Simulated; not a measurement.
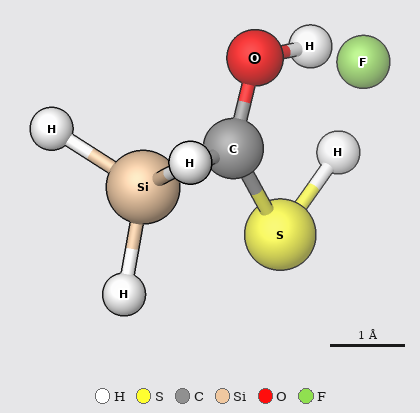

Fig. 1: The starting structure (ball-and-stick view, seen at a tilt). Bond lengths as drawn: C–O 1.26 Å, C–S 1.70 Å, C–Si 1.91 Å, H–O 1.16 Å, H–S 1.53 Å and H–Si 1.48 Å.

## Run report: CH5FOSSi, molecular dynamics (part 1 of 3)

CH5FOSSi, computed with RKS CAM-B3LYP-D4/cc-pVDZ.

Figures and captions count atoms from 1; the log counts them from 0 in places.

### Output
```
Functional definition: CAM-B3LYP
  name "CAM-B3LYP"
  cite "Yanai, Tew & Handy, Chem. Phys. Lett. 393, 51 (2004) doi:10.1016/j.cplett.2004.06.011"
  cite "Iikura, Tsuneda, Yanai & Hirao, J. Chem. Phys. 115, 3540 (2001) doi:10.1063/1.1383587"
  cite "Becke, Phys. Rev. A 38, 3098 (1988) doi:10.1103/PhysRevA.38.3098"
  cite "Lee, Yang & Parr, Phys. Rev. B 37, 785 (1988) doi:10.1103/PhysRevB.37.785"
  cite "Vosko, Wilk & Nusair, Can. J. Phys. 58, 1200 (1980) doi:10.1139/p80-159"
  parameter alpha = 0.19
  parameter beta = 0.46
  parameter omega = 0.33/bohr
  parameter ac = 0.81
  # Exact exchange under (alpha + beta erf(omega r))/r, Becke's under what is left of 1/r.
  exchange = (1 - alpha - beta)*b88_x + beta*b88_x_sr(omega) + alpha*exact_x + beta*exact_x_lr(omega)
  correlation = (1 - ac)*vwn5_c + ac*lyp_c
1123 factors; integrals over basis functions are off by at most 4.3e-4 eV
352 factors; integrals over basis functions are off by at most 1.1e-6 eV
mean field evaluation 1: about -24590.4023 eV, gradient 4.2e1 eV
mean field evaluation 2: about -24587.3063 eV, gradient 6.1e1 eV
mean field evaluation 4: about -24593.3724 eV, gradient 2.9e0 eV
mean field evaluation 8: about -24593.4170 eV, gradient 6.9e-2 eV
mean field evaluation 16: about -24593.4170 eV, gradient 2.1e-5 eV
mean field -24593.41703940 eV, -903.7914061812 hartree, gradient 2.1e-5 eV, S^2 0.000000; 0 other end points of the search recorded, 0 dependent functions left out
the calculation of the forces begins
reference -24593.41716365 eV, -903.7914107473 hartree; 29, 29 occupied and 74, 74 virtual orbitals, 1123 factors
md step     0: t =     0.00 fs  T =   300.0 K  F+E_penalty+E_count = -24593.60960576 eV  E_kin = 0.310224 eV  conserved = -24593.29938177 eV  (28 SCF iters)
these checks for a lower state are left out or cut short: starts, cluster_reference, orbital_swaps, neighbouring_geometries, increment
1123 factors; integrals over basis functions are off by at most 4.3e-4 eV
352 factors; integrals over basis functions are off by at most 1.1e-6 eV
mean field -24593.41616634 eV, -903.7913740967 hartree, gradient 2.6e-5 eV, S^2 0.000000; 0 other end points of the search recorded, 0 dependent functions left out
the calculation of the forces begins
reference -24593.41629064 eV, -903.7913786648 hartree; 29, 29 occupied and 74, 74 virtual orbitals, 1123 factors
md step     1: t =     0.50 fs  T =   299.2 K  F+E_penalty+E_count = -24593.60881025 eV  E_kin = 0.309419 eV  conserved = -24593.29939167 eV  (27 SCF iters)
[... from here on the SCF iterations and repeated set-up lines of each step are left out, up to the last step ...]
md step     2: t =     1.00 fs  T =   295.3 K  F+E_penalty+E_count = -24593.60471880 eV  E_kin = 0.305340 eV  conserved = -24593.29937919 eV  (28 SCF iters)
md step     3: t =     1.50 fs  T =   288.4 K  F+E_penalty+E_count = -24593.59753794 eV  E_kin = 0.298191 eV  conserved = -24593.29934674 eV  (28 SCF iters)
md step     4: t =     2.00 fs  T =   279.0 K  F+E_penalty+E_count = -24593.58778767 eV  E_kin = 0.288488 eV  conserved = -24593.29930016 eV  (33 SCF iters)
md step     5: t =     2.50 fs  T =   267.8 K  F+E_penalty+E_count = -24593.57621135 eV  E_kin = 0.276965 eV  conserved = -24593.29924630 eV  (28 SCF iters)
md step     6: t =     3.00 fs  T =   255.8 K  F+E_penalty+E_count = -24593.56366217 eV  E_kin = 0.264469 eV  conserved = -24593.29919313 eV  (28 SCF iters)
md step     7: t =     3.50 fs  T =   243.5 K  F+E_penalty+E_count = -24593.55098467 eV  E_kin = 0.251838 eV  conserved = -24593.29914661 eV  (28 SCF iters)
md step     8: t =     4.00 fs  T =   231.9 K  F+E_penalty+E_count = -24593.53891891 eV  E_kin = 0.239808 eV  conserved = -24593.29911060 eV  (28 SCF iters)
md step     9: t =     4.50 fs  T =   221.4 K  F+E_penalty+E_count = -24593.52803809 eV  E_kin = 0.228951 eV  conserved = -24593.29908664 eV  (28 SCF iters)
md step    10: t =     5.00 fs  T =   212.4 K  F+E_penalty+E_count = -24593.51872428 eV  E_kin = 0.219651 eV  conserved = -24593.29907363 eV  (28 SCF iters)
md step    11: t =     5.50 fs  T =   205.1 K  F+E_penalty+E_count = -24593.51118130 eV  E_kin = 0.212112 eV  conserved = -24593.29906935 eV  (27 SCF iters)
md step    12: t =     6.00 fs  T =   199.6 K  F+E_penalty+E_count = -24593.50547295 eV  E_kin = 0.206402 eV  conserved = -24593.29907059 eV  (28 SCF iters)
md step    13: t =     6.50 fs  T =   195.8 K  F+E_penalty+E_count = -24593.50157811 eV  E_kin = 0.202505 eV  conserved = -24593.29907332 eV  (33 SCF iters)
md step    14: t =     7.00 fs  T =   193.8 K  F+E_penalty+E_count = -24593.49945402 eV  E_kin = 0.200380 eV  conserved = -24593.29907404 eV  (33 SCF iters)
md step    15: t =     7.50 fs  T =   193.4 K  F+E_penalty+E_count = -24593.49909618 eV  E_kin = 0.200026 eV  conserved = -24593.29906973 eV  (33 SCF iters)
md step    16: t =     8.00 fs  T =   194.9 K  F+E_penalty+E_count = -24593.50058804 eV  E_kin = 0.201529 eV  conserved = -24593.29905908 eV  (33 SCF iters)
md step    17: t =     8.50 fs  T =   198.3 K  F+E_penalty+E_count = -24593.50412675 eV  E_kin = 0.205084 eV  conserved = -24593.29904269 eV  (33 SCF iters)
md step    18: t =     9.00 fs  T =   204.0 K  F+E_penalty+E_count = -24593.51001373 eV  E_kin = 0.210987 eV  conserved = -24593.29902634 eV  (29 SCF iters)
md step    19: t =     9.50 fs  T =   212.3 K  F+E_penalty+E_count = -24593.51858487 eV  E_kin = 0.219566 eV  conserved = -24593.29901937 eV  (33 SCF iters)
md step    20: t =    10.00 fs  T =   223.4 K  F+E_penalty+E_count = -24593.53007431 eV  E_kin = 0.231037 eV  conserved = -24593.29903704 eV  (33 SCF iters)
md step    21: t =    10.50 fs  T =   237.2 K  F+E_penalty+E_count = -24593.54440211 eV  E_kin = 0.245304 eV  conserved = -24593.29909785 eV  (33 SCF iters)
md step    22: t =    11.00 fs  T =   253.1 K  F+E_penalty+E_count = -24593.56091771 eV  E_kin = 0.261698 eV  conserved = -24593.29921928 eV  (33 SCF iters)
md step    23: t =    11.50 fs  T =   269.6 K  F+E_penalty+E_count = -24593.57817269 eV  E_kin = 0.278764 eV  conserved = -24593.29940833 eV  (33 SCF iters)
md step    24: t =    12.00 fs  T =   284.5 K  F+E_penalty+E_count = -24593.59386044 eV  E_kin = 0.294211 eV  conserved = -24593.29964945 eV  (33 SCF iters)
md step    25: t =    12.50 fs  T =   295.1 K  F+E_penalty+E_count = -24593.60509139 eV  E_kin = 0.305196 eV  conserved = -24593.29989535 eV  (33 SCF iters)
md step    26: t =    13.00 fs  T =   298.9 K  F+E_penalty+E_count = -24593.60911628 eV  E_kin = 0.309044 eV  conserved = -24593.30007207 eV  (33 SCF iters)
md step    27: t =    13.50 fs  T =   294.3 K  F+E_penalty+E_count = -24593.60440147 eV  E_kin = 0.304298 eV  conserved = -24593.30010395 eV  (33 SCF iters)
md step    28: t =    14.00 fs  T =   282.1 K  F+E_penalty+E_count = -24593.59167927 eV  E_kin = 0.291730 eV  conserved = -24593.29994945 eV  (33 SCF iters)
md step    29: t =    14.50 fs  T =   265.8 K  F+E_penalty+E_count = -24593.57446356 eV  E_kin = 0.274840 eV  conserved = -24593.29962352 eV  (33 SCF iters)
md step    30: t =    15.00 fs  T =   250.9 K  F+E_penalty+E_count = -24593.55868404 eV  E_kin = 0.259473 eV  conserved = -24593.29921121 eV  (33 SCF iters)
md step    31: t =    15.50 fs  T =   244.0 K  F+E_penalty+E_count = -24593.55123209 eV  E_kin = 0.252349 eV  conserved = -24593.29888277 eV  (34 SCF iters)
md step    32: t =    16.00 fs  T =   249.9 K  F+E_penalty+E_count = -24593.55727945 eV  E_kin = 0.258423 eV  conserved = -24593.29885599 eV  (34 SCF iters)
md step    33: t =    16.50 fs  T =   268.7 K  F+E_penalty+E_count = -24593.57709976 eV  E_kin = 0.277869 eV  conserved = -24593.29923115 eV  (35 SCF iters)
md step    34: t =    17.00 fs  T =   294.9 K  F+E_penalty+E_count = -24593.60475154 eV  E_kin = 0.304909 eV  conserved = -24593.29984282 eV  (33 SCF iters)
md step    35: t =    17.50 fs  T =   319.3 K  F+E_penalty+E_count = -24593.63056226 eV  E_kin = 0.330200 eV  conserved = -24593.30036216 eV  (33 SCF iters)
md step    36: t =    18.00 fs  T =   334.0 K  F+E_penalty+E_count = -24593.64595934 eV  E_kin = 0.345401 eV  conserved = -24593.30055822 eV  (29 SCF iters)
md step    37: t =    18.50 fs  T =   335.2 K  F+E_penalty+E_count = -24593.64701667 eV  E_kin = 0.346594 eV  conserved = -24593.30042277 eV  (32 SCF iters)
md step    38: t =    19.00 fs  T =   323.7 K  F+E_penalty+E_count = -24593.63483295 eV  E_kin = 0.334740 eV  conserved = -24593.30009268 eV  (33 SCF iters)
md step    39: t =    19.50 fs  T =   303.6 K  F+E_penalty+E_count = -24593.61368859 eV  E_kin = 0.313970 eV  conserved = -24593.29971882 eV  (33 SCF iters)
md step    40: t =    20.00 fs  T =   279.9 K  F+E_penalty+E_count = -24593.58882191 eV  E_kin = 0.289423 eV  conserved = -24593.29939878 eV  (34 SCF iters)
md step    41: t =    20.50 fs  T =   257.0 K  F+E_penalty+E_count = -24593.56489036 eV  E_kin = 0.265718 eV  conserved = -24593.29917230 eV  (34 SCF iters)
md step    42: t =    21.00 fs  T =   238.1 K  F+E_penalty+E_count = -24593.54527129 eV  E_kin = 0.246229 eV  conserved = -24593.29904209 eV  (34 SCF iters)
md step    43: t =    21.50 fs  T =   225.3 K  F+E_penalty+E_count = -24593.53194199 eV  E_kin = 0.232948 eV  conserved = -24593.29899363 eV  (34 SCF iters)
md step    44: t =    22.00 fs  T =   219.2 K  F+E_penalty+E_count = -24593.52565317 eV  E_kin = 0.226646 eV  conserved = -24593.29900693 eV  (34 SCF iters)
md step    45: t =    22.50 fs  T =   219.7 K  F+E_penalty+E_count = -24593.52621540 eV  E_kin = 0.227154 eV  conserved = -24593.29906170 eV  (35 SCF iters)
md step    46: t =    23.00 fs  T =   226.0 K  F+E_penalty+E_count = -24593.53281049 eV  E_kin = 0.233671 eV  conserved = -24593.29913967 eV  (35 SCF iters)
md step    47: t =    23.50 fs  T =   237.0 K  F+E_penalty+E_count = -24593.54427801 eV  E_kin = 0.245049 eV  conserved = -24593.29922898 eV  (32 SCF iters)
md step    48: t =    24.00 fs  T =   251.4 K  F+E_penalty+E_count = -24593.55930677 eV  E_kin = 0.259976 eV  conserved = -24593.29933126 eV  (33 SCF iters)
md step    49: t =    24.50 fs  T =   267.8 K  F+E_penalty+E_count = -24593.57641924 eV  E_kin = 0.276948 eV  conserved = -24593.29947139 eV  (33 SCF iters)
md step    50: t =    25.00 fs  T =   284.2 K  F+E_penalty+E_count = -24593.59362443 eV  E_kin = 0.293927 eV  conserved = -24593.29969734 eV  (33 SCF iters)
md step    51: t =    25.50 fs  T =   297.6 K  F+E_penalty+E_count = -24593.60776590 eV  E_kin = 0.307712 eV  conserved = -24593.30005434 eV  (30 SCF iters)
md step    52: t =    26.00 fs  T =   303.2 K  F+E_penalty+E_count = -24593.61400154 eV  E_kin = 0.313486 eV  conserved = -24593.30051563 eV  (30 SCF iters)
md step    53: t =    26.50 fs  T =   295.5 K  F+E_penalty+E_count = -24593.60645438 eV  E_kin = 0.305567 eV  conserved = -24593.30088785 eV  (29 SCF iters)
md step    54: t =    27.00 fs  T =   271.2 K  F+E_penalty+E_count = -24593.58128313 eV  E_kin = 0.280481 eV  conserved = -24593.30080225 eV  (29 SCF iters)
md step    55: t =    27.50 fs  T =   234.0 K  F+E_penalty+E_count = -24593.54198563 eV  E_kin = 0.242023 eV  conserved = -24593.29996294 eV  (31 SCF iters)
md step    56: t =    28.00 fs  T =   197.6 K  F+E_penalty+E_count = -24593.50301558 eV  E_kin = 0.204380 eV  conserved = -24593.29863602 eV  (30 SCF iters)
md step    57: t =    28.50 fs  T =   181.1 K  F+E_penalty+E_count = -24593.48502588 eV  E_kin = 0.187252 eV  conserved = -24593.29777430 eV  (32 SCF iters)
md step    58: t =    29.00 fs  T =   196.1 K  F+E_penalty+E_count = -24593.50090424 eV  E_kin = 0.202736 eV  conserved = -24593.29816785 eV  (31 SCF iters)
md step    59: t =    29.50 fs  T =   237.1 K  F+E_penalty+E_count = -24593.54469271 eV  E_kin = 0.245192 eV  conserved = -24593.29950081 eV  (31 SCF iters)
these checks for a lower state are left out or cut short: starts, cluster_reference, orbital_swaps, neighbouring_geometries, increment
1123 factors; integrals over basis functions are off by at most 4.6e-4 eV
352 factors; integrals over basis functions are off by at most 9.2e-7 eV
mean field -24593.40246332 eV, -903.7908705200 hartree, gradient 7.4e-5 eV, S^2 0.000000; 0 other end points of the search recorded, 0 dependent functions left out
the calculation of the forces begins
reference -24593.40258830 eV, -903.7908751130 hartree; 29, 29 occupied and 74, 74 virtual orbitals, 1123 factors
1123 factors; integrals over basis functions are off by at most 4.6e-4 eV
352 factors; integrals over basis functions are off by at most 9.2e-7 eV
mean field -24593.40246332 eV, -903.7908705200 hartree, gradient 7.4e-5 eV, S^2 0.000000; 1 other end points of the search recorded, 0 dependent functions left out
the calculation of the forces begins
reference -24593.40258830 eV, -903.7908751130 hartree; 29, 29 occupied and 74, 74 virtual orbitals, 1123 factors
md step    60: t =    30.00 fs  T =   285.5 K  F+E_penalty+E_count = -24593.59597758 eV  E_kin = 0.295238 eV  conserved = -24593.30074003 eV  (30 SCF iters)
```

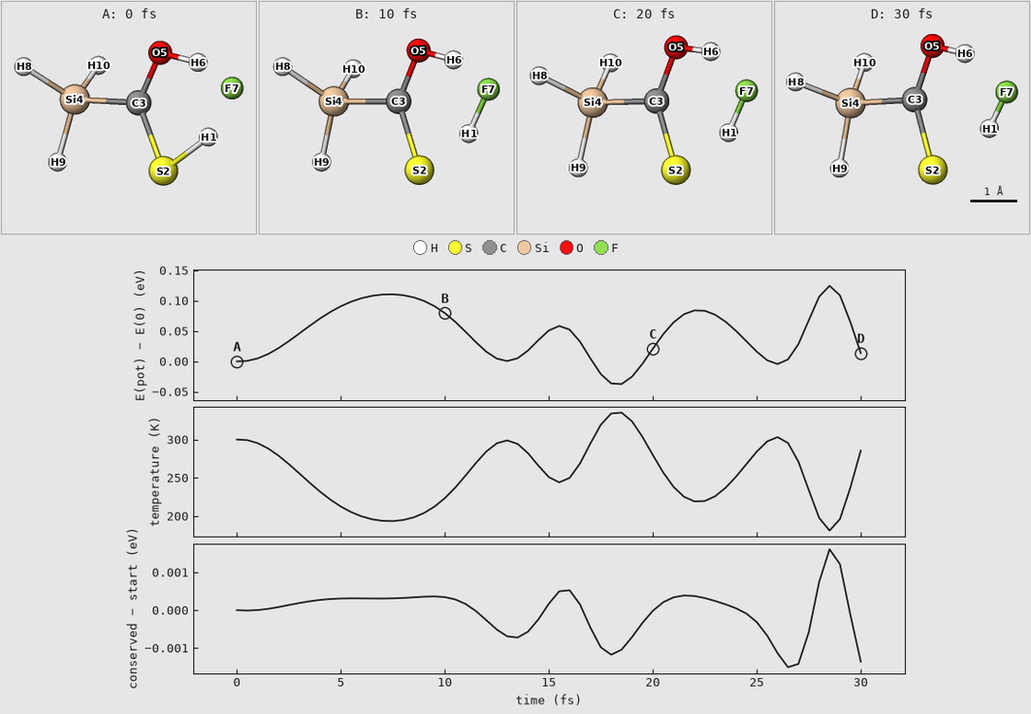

Fig. 2: Frames of the molecular dynamics (ball-and-stick, seen at a tilt) above the curves, on which the letters mark them. The trajectory kept here has 61 frames over 30 fs. The temperature starts at 300 K, ranges from 181 to 335 K and averages 262 K over the second half. The potential energy ends 0.014 eV above its first value. The conserved quantity stays within 0.0031 eV. After an unweighted best fit of the last frame on the first, the root-mean-square displacement is 0.18 Å.

```
Total energy: -24593.59610256 eV, -903.7979866311 hartree
Atom 0 at     1.313417     1.582700    -1.510979 Å, force     1.353117    -1.269019     0.462960 eV/Å
Atom 1 at     1.628141    -0.048537    -0.527739 Å, force    -0.312329     0.706955    -0.411144 eV/Å
Atom 2 at     0.008101     0.089709    -0.115627 Å, force     0.481874    -1.668006     1.043365 eV/Å
Atom 3 at    -0.476569    -1.297725     1.069353 Å, force    -0.129052    -0.000929     0.587244 eV/Å
Atom 4 at    -0.918502     0.955186    -0.378156 Å, force     1.007373     0.929450    -1.020836 eV/Å
Atom 5 at    -0.456326     1.633601    -0.979379 Å, force    -0.628705     0.056297     0.150249 eV/Å
Atom 6 at     0.712492     2.238702    -1.793178 Å, force    -1.332912     1.780706    -0.808462 eV/Å
Atom 7 at    -0.610491    -0.671038     2.407328 Å, force    -0.252590     0.135838     0.164421 eV/Å
Atom 8 at     0.712402    -2.167033     1.180941 Å, force    -0.193623    -0.431803    -0.176326 eV/Å
Atom 9 at    -1.773874    -1.880855     0.639727 Å, force     0.006849    -0.239488     0.008530 eV/Å
Dipole moment:    -0.175504    -0.159619     0.123763 e Å
```

### Trajectory as extended XYZ (Å, eV, eV/Å), 44 of the 61 frames kept, from step=0 to step=60
```
10
Properties=species:S:1:pos:R:3:forces:R:3 step=0 time_fs=0.0 energy=-24593.60961 temperature=300.0
H     1.3952    1.2898   -1.3847   -0.0639   0.2003  -0.1182
S     1.6753    0.0126   -0.5977    0.4725  -0.0970  -0.0970
C     0.0671    0.0444   -0.0610   -0.1784  -0.0141   0.0683
Si   -0.5724   -1.3180    1.1192   -0.0694  -0.0538   0.0623
O    -0.7565    0.9427   -0.3994   -0.2164  -0.0172   0.0893
H    -0.2192    1.6929   -1.1064    0.1040   0.1772  -0.1582
F     0.6120    2.2262   -1.7637    0.0113  -0.1142   0.0756
H    -0.9740   -0.6466    2.3779   -0.0388   0.0529   0.1010
H     0.5152   -2.2945    1.3498    0.0772  -0.0841   0.0267
H    -1.7428   -1.9496    0.4660   -0.0981  -0.0500  -0.0498
10
Properties=species:S:1:pos:R:3:forces:R:3 step=1 time_fs=0.5 energy=-24593.60881 temperature=299.2
H     1.3974    1.2940   -1.3878   -0.0868   0.1677  -0.0881
S     1.6735    0.0112   -0.5957    0.5276  -0.0519  -0.1539
C     0.0662    0.0459   -0.0641   -0.2034  -0.0617   0.1238
Si   -0.5693   -1.3161    1.1182   -0.0697  -0.2504  -0.0665
O    -0.7582    0.9441   -0.3997   -0.2212   0.0231   0.0650
H    -0.2194    1.6962   -1.1053    0.0786   0.1368  -0.1361
F     0.6123    2.2242   -1.7623    0.0524  -0.0807   0.0464
H    -0.9729   -0.6450    2.3703   -0.0471   0.0856   0.1924
H     0.5150   -2.3077    1.3391    0.0140   0.0227   0.0352
H    -1.7417   -1.9576    0.4671   -0.0444   0.0089  -0.0182
10
Properties=species:S:1:pos:R:3:forces:R:3 step=3 time_fs=1.5 energy=-24593.59754 temperature=288.4
H     1.4013    1.3036   -1.3945   -0.1292   0.0955  -0.0243
S     1.6699    0.0086   -0.5918    0.6335   0.0394  -0.2664
C     0.0643    0.0490   -0.0702   -0.2528  -0.1489   0.2288
Si   -0.5631   -1.3123    1.1161   -0.0807  -0.6291  -0.3004
O    -0.7617    0.9467   -0.4002   -0.2228   0.1055   0.0123
H    -0.2194    1.7035   -1.1039    0.0189   0.0440  -0.0797
F     0.6129    2.2201   -1.7595    0.1360  -0.0047  -0.0197
H    -0.9711   -0.6411    2.3566   -0.0580   0.1382   0.3497
H     0.5147   -2.3338    1.3182   -0.1054   0.2338   0.0561
H    -1.7395   -1.9735    0.4693    0.0604   0.1263   0.0435
10
Properties=species:S:1:pos:R:3:forces:R:3 step=4 time_fs=2.0 energy=-24593.58779 temperature=279.0
H     1.4028    1.3087   -1.3980   -0.1485   0.0592   0.0073
S     1.6683    0.0073   -0.5899    0.6829   0.0834  -0.3200
C     0.0632    0.0504   -0.0732   -0.2762  -0.1881   0.2780
Si   -0.5600   -1.3105    1.1151   -0.0953  -0.7966  -0.3950
O    -0.7635    0.9481   -0.4005   -0.2203   0.1459  -0.0151
H    -0.2194    1.7074   -1.1036   -0.0144  -0.0064  -0.0466
F     0.6132    2.2180   -1.7580    0.1785   0.0364  -0.0559
H    -0.9704   -0.6386    2.3509   -0.0581   0.1541   0.4075
H     0.5141   -2.3462    1.3079   -0.1547   0.3309   0.0692
H    -1.7382   -1.9810    0.4706    0.1060   0.1813   0.0707
```

The run behind this (10 atoms in its input) needed 1.9 min of wall time on 4 threads of Arm Neoverse V1. The command was `dft run in.yaml --threads 4 --pin off --events-out ev --progress --plain --max-ram 9574MiB`. The host was shared with other jobs. The program was a development build.
